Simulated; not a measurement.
Single-point calculation of FeNi$_{3}$

FeNi$_{3}$ (4 atoms in the cell), computed with DFT, LDA, plane waves, PAW, spin-polarised.

The structure derives from an entry of the Crystallography Open Database.

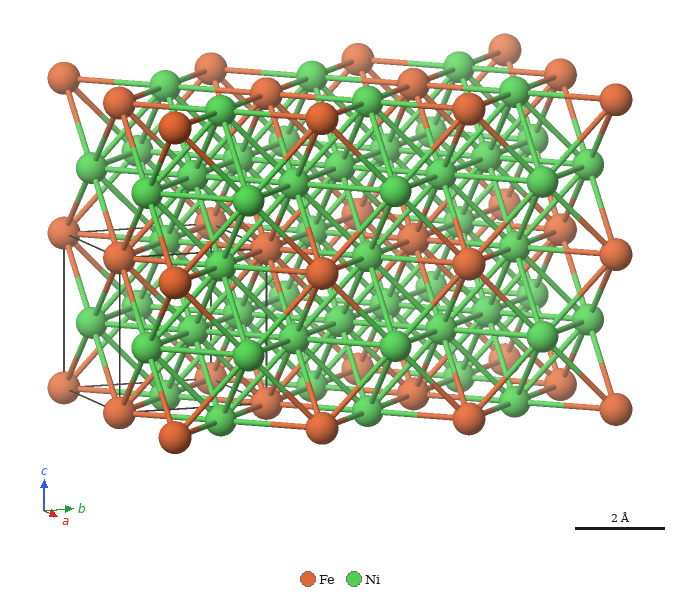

Figure 1. The structure as given in the input (ball-and-stick view of the cell of the calculation, repeated 2 × 3 × 2, seen slightly off an axis). Near neighbours in the crystal (not all of them lie inside the picture): Fe has 12 Ni at 2.51 Å; Ni has 4 Fe at 2.51 Å and 8 Ni at 2.51 Å.

## Input file
```yaml
crystal:
  lattice:
    - [3.5449999038, 0.0, 0.0]
    - [0.0, 3.5449999038, 0.0]
    - [0.0, 0.0, 3.5449999038]
  atoms:
    - { symbol: Fe, position: [0.0, 0.0, 0.0], spin: 2.5 }
    - { symbol: Ni, position: [0.0, 0.5, 0.5], spin: 0.8 }
    - { symbol: Ni, position: [0.5, 0.0, 0.5], spin: 0.8 }
    - { symbol: Ni, position: [0.5, 0.5, 0.0], spin: 0.8 }
basis:
  ecutwfc: 420
  ecutrho_ratio: 4
kpoints:
  mp_grid: { grid: [5, 5, 5] }
hamiltonian:
  xc: lda
scf:
  occupations: { method: gaussian, width: 0.05 }
  initial_density: { chi_scale: 0.1 }
output:
  forces: true
  stress: true
  write_density: true
  write_potential: true
  elf: true
  volumetric_format: npy
magnetization:
  spin_polarized: true
```

Command:
```bash
dft run input.yaml --threads 4 --pin off --max-ram 9216MiB --backend cpu --events-out ev --progress --plain --runs-dir out
```

## What the program printed
```
Engine: dft, aarch64-unknown-linux-gnu
Pseudopotentials: kind: paw
Pseudopotential: Fe, paw, valence charge 16, recommended cutoff 420 eV (normal), Fe.paw
Pseudopotential: Ni, paw, valence charge 18, recommended cutoff 420 eV (normal), Ni.paw
Functional definition: SPW92
  exchange = slater_x
  correlation = pw_c
Crystal: 4 atoms, lattice volume = 44.550 Å³
Basis set: ecut = 420 eV, 895 PW (Γ)
Bands: 45, of which v1, the nominal top of the filled ones, is band 35 counted from 1 (34 counted from 0)
Symmetry: 48 space group operations
Space group: Pm-3m (ITA 221), of the structure as read, at distance tolerance 3.5e-5 Å
Magnetic group: BNS 221.92 (UNI 1594), of the structure as read, at distance tolerance 3.5e-5 Å
k-points: 10 of 125
Non-local potential: Fe, projectors of the file, l = 0: 3, l = 1: 2, l = 2: 3, l = 3: 1
Non-local potential: Ni, projectors of the file, l = 0: 3, l = 1: 2, l = 2: 3, l = 3: 1
PAW form: soft (Blöchl's): semilocal exchange-correlation on the pseudo side does not see the compensation charge
PAW frozen core: Fe, regenerated for the run's functional, and the local potential with it (the file was generated under x = pbe(κ = 0.804, μ = 0.2195149727645171), c = pbe(β = 0.06672455060314922))
PAW frozen core: Ni, regenerated for the run's functional, and the local potential with it (the file was generated under x = pbe(κ = 0.804, μ = 0.2195149727645171), c = pbe(β = 0.06672455060314922))
PAW one-centre angular grid: Fe, 590 points (default); XC on 64 Gauss nodes
PAW one-centre angular grid: Ni, 590 points (default); XC on 64 Gauss nodes
Initial density: superposition of atomic densities (chi_scale 0.1, normalization cell)
Starting moments: Σ|m| = 4.9 μB on 4 of 4 sites
Initial wavefunctions: pseudopotential atomic-orbital guess
Functional: x = slater, c = lda
SCF iter   1: F=—  HF=-21738.108579 eV  |F-HF|=—  |Δ(HF+E_count)|=         —  Δρ=9.46e-2 (↑2.72e-2 ↓9.46e-2)  dr2=3.67e0  dr2_m=5.76e-1  M=5.118 μB ∫|m|=5.324 μB  β_m=0.30  ethr=3.10e-3  ⟨swp⟩=5.5  Hψ=2860  notcnv=0  defer=13
Mixer restart at iter 1: flushing history
preconditioner: auto → Resta (q_TF=auto, 2.942 Å⁻¹)  ε∞=18.6  [insulator: Δε(μ)=0.060 eV  Ē_g=8.173 eV  σ=0.050 eV  W_gap=0.54  n_scr=18 (ndim 8)  ℏωp=34.3 eV  f_vac=0.000  D(μ)=2.38/eV (n_scr^D=26)  ε∞_Penn≈18.6]
spin=Collinear: Resta preconditioning applied to the charge; magnetization (m = ρ↑ − ρ↓) channel mixes plain (no charge-response kernel on spin).
SCF iter   2: F=—  HF=-21737.046466 eV  |F-HF|=—  |Δ(HF+E_count)|=    1.06e0  Δρ=4.86e-2 (↑2.34e-2 ↓4.86e-2)  dr2=4.58e-1  dr2_m=4.54e-1  M=4.960 μB ∫|m|=5.226 μB  β_m=0.34  ethr=3.10e-3  ⟨swp⟩=2.3  Hψ=1463  notcnv=0  defer=72
SCF iter   3: F=—  HF=-21738.281770 eV  |F-HF|=—  |Δ(HF+E_count)|=    1.24e0  Δρ=2.99e-2 (↑2.54e-2 ↓2.99e-2)  dr2=1.46e-1  dr2_m=2.64e-1  M=4.960 μB ∫|m|=5.256 μB  β_m=0.60  ethr=6.54e-4  ⟨swp⟩=3.1  Hψ=1379  notcnv=0  defer=73
SCF iter   4: F=—  HF=-21739.957793 eV  |F-HF|=—  |Δ(HF+E_count)|=    1.68e0  Δρ=3.24e-2 (↑1.65e-2 ↓3.24e-2)  dr2=7.14e-1  dr2_m=4.29e-2  M=4.869 μB ∫|m|=5.203 μB  β_m=0.59  ethr=2.09e-4  ⟨swp⟩=2.9  Hψ=1619  notcnv=0  defer=74
SCF iter   5: F=—  HF=-21740.153015 eV  |F-HF|=—  |Δ(HF+E_count)|=   1.95e-1  Δρ=1.22e-2 (↑8.55e-3 ↓1.22e-2)  dr2=1.27e-1  dr2_m=5.15e-3  M=4.864 μB ∫|m|=5.212 μB  β_m=0.69  ethr=2.09e-4  ⟨swp⟩=3.3  Hψ=1685  notcnv=0  defer=73
SCF iter   6: F=—  HF=-21740.159388 eV  |F-HF|=—  |Δ(HF+E_count)|=   6.37e-3  Δρ=2.04e-3 (↑2.04e-3 ↓1.32e-3)  dr2=3.72e-3  dr2_m=2.32e-4  M=4.864 μB ∫|m|=5.211 μB  β_m=0.84  ethr=1.82e-4  ⟨swp⟩=2.3  Hψ=1383  notcnv=0  defer=73
SCF iter   7: F=—  HF=-21740.165760 eV  |F-HF|=—  |Δ(HF+E_count)|=   6.37e-3  Δρ=1.94e-3 (↑5.72e-4 ↓1.94e-3)  dr2=1.69e-3  dr2_m=3.00e-4  M=4.864 μB ∫|m|=5.216 μB  β_m=0.92  ethr=5.31e-6  ⟨swp⟩=2.0  Hψ=1401  notcnv=0  defer=73
SCF iter   8: F=—  HF=-21740.165665 eV  |F-HF|=—  |Δ(HF+E_count)|=   9.43e-5  Δρ=6.66e-4 (↑5.40e-4 ↓6.66e-4)  dr2=4.17e-4  dr2_m=1.15e-5  M=4.864 μB ∫|m|=5.216 μB  β_m=0.96  ethr=2.41e-6  ⟨swp⟩=2.0  Hψ=1218  notcnv=0  defer=73
SCF iter   9: F=—  HF=-21740.165627 eV  |F-HF|=—  |Δ(HF+E_count)|=   3.79e-5  Δρ=2.69e-4 (↑6.92e-5 ↓2.69e-4)  dr2=3.50e-5  dr2_m=7.04e-6  M=4.864 μB ∫|m|=5.216 μB  β_m=0.98  ethr=5.95e-7  ⟨swp⟩=2.0  Hψ=1142  notcnv=0  defer=73
SCF iter  10: F=—  HF=-21740.165628 eV  |F-HF|=—  |Δ(HF+E_count)|=   1.13e-6  Δρ=1.00e-4 (↑3.35e-5 ↓1.00e-4)  dr2=6.60e-6  dr2_m=5.04e-7  M=4.864 μB ∫|m|=5.216 μB  β_m=0.98  ethr=5.00e-8  ⟨swp⟩=1.3  Hψ=918  notcnv=0  defer=73
SCF iter  11: F=—  HF=-21740.165627 eV  |F-HF|=—  |Δ(HF+E_count)|=   1.15e-6  Δρ=2.03e-5 (↑2.03e-5 ↓1.87e-5)  dr2=4.51e-7  dr2_m=3.63e-9  M=4.864 μB ∫|m|=5.216 μB  β_m=0.88  ethr=9.42e-9  ⟨swp⟩=2.2  Hψ=1232  notcnv=0  defer=73
SCF iter  12: F=—  HF=-21740.165627 eV  |F-HF|=—  |Δ(HF+E_count)|=   1.44e-7  Δρ=1.54e-5 (↑7.71e-6 ↓1.54e-5)  dr2=1.61e-7  dr2_m=1.05e-8  M=4.864 μB ∫|m|=5.216 μB  β_m=0.94  ethr=6.45e-10  ⟨swp⟩=2.2  Hψ=1353  notcnv=0  defer=73
SCF iter  13: F=—  HF=-21740.165627 eV  |F-HF|=—  |Δ(HF+E_count)|=   6.60e-9  Δρ=2.15e-6 (↑1.66e-6 ↓2.15e-6)  dr2=4.75e-9  dr2_m=1.14e-10  M=4.864 μB ∫|m|=5.216 μB  β_m=0.97  ethr=2.30e-10  ⟨swp⟩=2.1  Hψ=1106  notcnv=0  defer=73
SCF iter  14: F=-21740.165627 eV  HF=-21740.165627 eV  |F-HF|=2.00e-8  |Δ(HF+E_count)|=  8.40e-10  Δρ=6.19e-6 (↑8.00e-7 ↓6.19e-6)  dr2=2.19e-8  dr2_m=3.01e-9  M=4.864 μB ∫|m|=5.216 μB  ethr=6.78e-12  ⟨swp⟩=10.4  Hψ=5501  notcnv=0
SCF 1 converged in 14 iterations: F = -21740.165627 eV  dr2 = 2.19e-8
  greatest PAW one-centre occupation: 1.003 electrons in one spin orbital (limit 2), on the Fe atom at site 0 (counted from 0), in its partial waves of l = 1
```

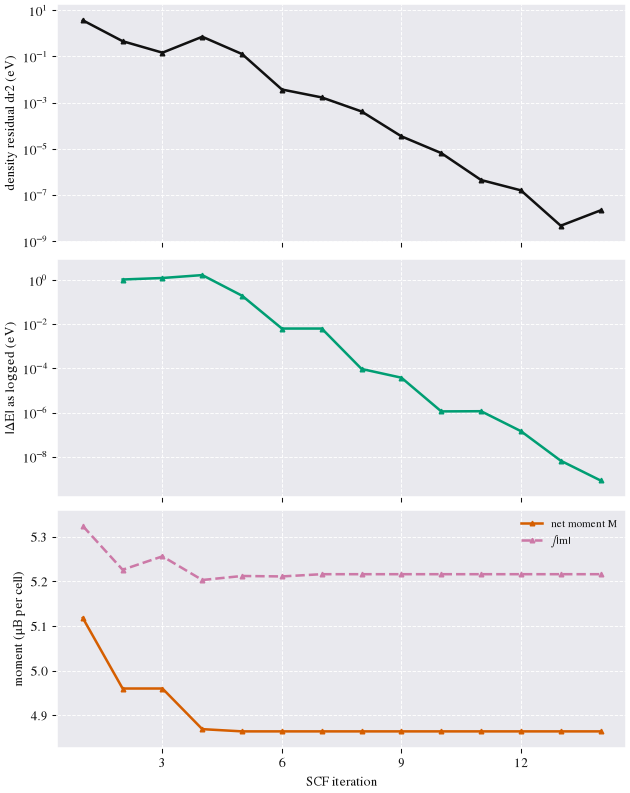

Figure 2. Convergence of the self-consistent field: density residual dr2, size of the energy change and magnetic moment against the SCF iteration. The residual falls unevenly and jumps up by a factor of two or more 2 times on the way down. The net moment goes from 5.1 to 4.9 μB per cell.

```
SCF converged after 14 iterations
Magnetization: 4.8640 μB (37.4320 up, 32.5680 down)
Absolute magnetization: 5.2188 μB (∫|ρ↑−ρ↓|, with the PAW one-centre terms)
Spin contamination: 0.0733 ħ² per cell (⟨S²⟩ above its minimum at these occupations)
Per-site moments (μB) at R_I (Å): [(2.861037202989272, 1.0340110569040883), (0.6999391693030673, 1.0340110569040883), (0.6999391693030667, 1.0340110569040883), (0.6999391693030672, 1.0340110569040883)]
Free energy (F): -21740.165627 eV
Harris-Foulkes:  -21740.165627 eV  (|F-HF|=2.00e-8)
Internal energy: -21740.161297 eV  (E = F + TS)
E sigma→0 (E₀):  -21740.163462 eV
Entropy (-TS):   -0.004331 eV (-1.083 meV/atom)
Fermi energy:    17.801636 eV
--- Per-component energies (eV) ---
  E_band       = -1095.532244
  E_kinetic    = 1196.802011
  E_local      = -12506.618704  (includes V_loc(G=0)·N_el)
  E_nonlocal   = 2139.113577
  E_hartree    = 5214.327704
  E_xc         = -370.152380
  E_vxc        = -479.126946  (∫ρ·V_xc dr)
  E_paw        = -5994.692693  (= ΣΔE_a)
  E_vpaw       = -1874.353297  (= ΣTr[D̂ρ^β])
  E_aug_tail   = 0.001548  (compensation charges beyond the density's cutoff)
  E_ewald      = -11420.646256
  E_core_change = 1.703897  (= ΣΔE_core)
  E_smearing   = -0.004331  (= −TS)
  E_closure    = -0.000000  (closes the sum)
  Σ components = -21740.165627   (vs F -21740.165627, Δ=0.00e0)
--- Forces (eV/Å), atoms counted from 1 ---
  atom   1  Fe    -0.00000000     0.00000000    -0.00000000
  atom   2  Ni     0.00000000     0.00000000     0.00000000
  atom   3  Ni     0.00000000    -0.00000000     0.00000000
  atom   4  Ni     0.00000000    -0.00000000     0.00000000
  max |Σ_I F_I| component: 7.99e-29 eV/Å
--- Stress (GPa, compression-positive) ---
      -16.769129       0.000000       0.000000
       -0.000000     -16.769129       0.000000
        0.000000       0.000000     -16.769129
  P = ⅓ Tr σ = -16.7691 GPa (-167.691 kbar)
--- Band table (eV; the first three rows and the last of 20) ---
  k-point 0 ↑: bands = ["-85.0997", "-85.0683", "-85.0683", "-70.4265", "-45.9594", "-45.9594", "-45.9594", "-45.8922", "-45.8922", "-45.8922", "-45.8094", "-45.8094", "-45.8094", "-36.8371", "-36.8371", "-36.8371", "8.6206", "12.5543", "12.5543", "13.1427", "13.2682", "13.2682", "13.2682", "15.1466", "15.1466", "15.1466", "16.2267", "16.2267", "17.0252", "17.0252", "17.0376", "17.1793", "17.1793", "17.1793", "17.2268", "17.2268", "17.2268", "19.9379", "19.9379", "19.9379", "26.6004", "26.6004", "27.0390", "31.7572", "31.7572"]
  k-point 1 ↑: bands = ["-85.0971", "-85.0709", "-85.0682", "-70.4264", "-45.9520", "-45.9520", "-45.9477", "-45.8943", "-45.8943", "-45.8926", "-45.8219", "-45.8145", "-45.8145", "-36.8391", "-36.8374", "-36.8374", "9.1334", "12.6648", "12.7942", "13.3338", "13.4240", "13.4500", "13.4500", "14.9625", "15.2874", "15.2874", "16.0414", "16.2783", "16.2783", "16.2870", "16.7958", "16.8255", "16.9482", "16.9482", "16.9624", "17.1796", "17.2272", "17.9651", "21.2919", "21.2919", "26.7313", "26.9935", "29.6260", "29.9098", "29.9098"]
  k-point 2 ↑: bands = ["-85.0909", "-85.0770", "-85.0682", "-70.4264", "-45.9367", "-45.9367", "-45.9211", "-45.9008", "-45.9008", "-45.8934", "-45.8498", "-45.8232", "-45.8232", "-36.8424", "-36.8378", "-36.8378", "10.5547", "12.2224", "13.2647", "13.8179", "13.8289", "13.9866", "13.9866", "14.5228", "15.0009", "15.0009", "15.5544", "15.7396", "15.7396", "15.9186", "16.3439", "16.3463", "16.3626", "16.3626", "16.4827", "16.8108", "17.1801", "17.2279", "23.8042", "23.8042", "26.7579", "26.7579", "27.1991", "27.3639", "28.5223"]
  k-point 9 ↓: bands = ["-84.2090", "-84.2059", "-84.2059", "-67.2274", "-45.1368", "-45.1142", "-45.1142", "-45.1133", "-45.0042", "-45.0042", "-45.0017", "-44.9681", "-44.9681", "-33.7407", "-33.7401", "-33.7401", "13.0380", "13.5492", "13.5492", "13.6462", "15.8073", "15.8073", "15.8292", "16.0905", "16.2116", "16.2116", "16.3747", "16.3747", "16.3858", "16.6085", "16.6085", "16.8880", "17.8745", "18.2104", "18.2104", "18.6114", "18.6114", "19.4416", "19.4416", "19.5556", "24.3451", "24.3451", "24.6095", "26.0674", "37.4870"]
```

## File rho_z.tsv
```
# z_ang	rho[e/angstrom^3]	rho_spin[e/angstrom^3]
# format = dft-planar-average/11
# lattice	3.544999904	0.000000000	0.000000000
# lattice	0.000000000	3.544999904	0.000000000
# lattice	0.000000000	0.000000000	3.544999904
# sites	4
# site	26	0.000000000	0.000000000	0.000000000
# site	28	0.000000000	1.772499952	1.772499952
# site	28	1.772499952	0.000000000	1.772499952
# site	28	1.772499952	1.772499952	0.000000000
0.000000	3.488752e0	3.886440e-1
0.147708	3.010819e0	3.349759e-1
0.295417	2.004383e0	2.195070e-1
0.443125	1.135703e0	1.173317e-1
0.590833	6.313254e-1	5.396014e-2
0.738542	4.129350e-1	2.024581e-2
0.886250	3.591358e-1	5.860639e-3
1.033958	4.130471e-1	3.082011e-3
1.181667	6.230260e-1	1.140126e-2
1.329375	1.135809e0	3.616718e-2
1.477083	2.106195e0	8.417168e-2
1.624792	3.319276e0	1.432802e-1
1.772500	3.918295e0	1.717200e-1
1.920208	3.319276e0	1.432802e-1
2.067917	2.106195e0	8.417168e-2
2.215625	1.135809e0	3.616718e-2
2.363333	6.230260e-1	1.140126e-2
2.511042	4.130471e-1	3.082011e-3
2.658750	3.591358e-1	5.860639e-3
2.806458	4.129350e-1	2.024581e-2
2.954167	6.313254e-1	5.396014e-2
3.101875	1.135703e0	1.173317e-1
3.249583	2.004383e0	2.195070e-1
3.397292	3.010819e0	3.349759e-1
```

## Results in brief

```tsv
quantity	value
outcome	converged
space group (tolerance 0.01 Å)	Pm-3m (221)
electrons treated	70
free energy	−21740.1656 eV
Fermi energy	17.802 eV
net moment of the cell	4.86 μB
integrated absolute moment	5.22 μB
pressure	−16.77 GPa
largest force (length of the vector)	under 0.001 eV/Å
hardware	4 threads of Arm Neoverse V1, 24 GiB of memory available, shared host
wall time	2.5 s (CPU time 7.5 s)
peak memory	0.39 GiB
```

## Notes

Settings chosen away from the usual ones: kpoints.mp_grid.grid = [5, 5, 5], scf.initial_density.chi_scale = 0.1. These settings are looser than, or depart from, a standard set-up, so the numbers are not reference values for this system.
